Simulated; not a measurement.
# Relaxation around C on the O site in SnO₂

C on the O site in SnO₂, a crystal with space group P4₂/mnm: neutral, in a supercell of 36 atoms whose total spin moment was set to 2 μB. The atoms were relaxed with LDA.

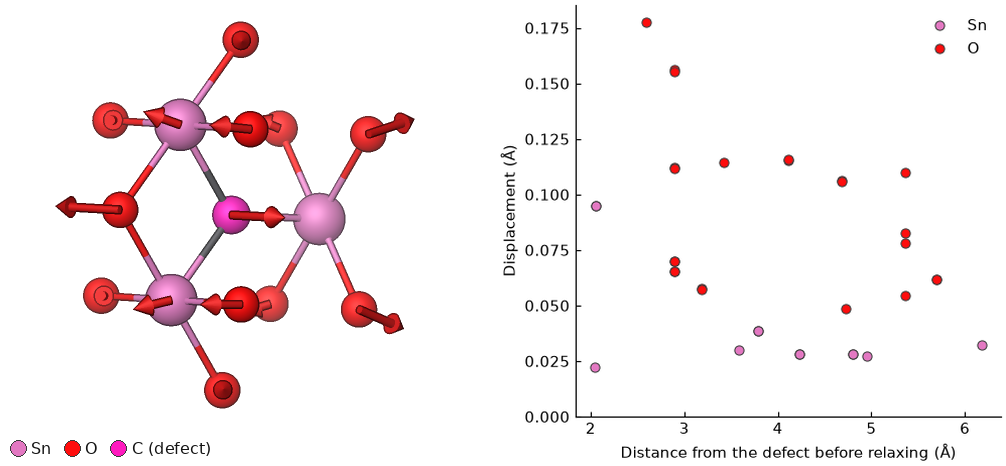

Left: the surroundings of the defect before relaxing, with arrows 8 times as long as the displacements. Right: how far each other atom moves.

The nearest neighbours of the C atom are three Sn. Their distance from it grows from 2.05 to 2.12 Å on average. They don't all do so alike: afterwards they lie between 2.05 and 2.16 Å away. C itself leaves the site's centre by 0.17 Å. The largest displacement of another atom is 0.18 Å; beyond 3.3 Å, half the shortest distance between a defect and its periodic image, no atom moves by more than 0.12 Å.

The run (relaxation of atoms, LDA, spin-polarised, Sn12CO23, 36 atoms, k-mesh 1×1×1, cutoff 420 eV) took 58 s on 2 threads of Arm Neoverse V2, shared host.
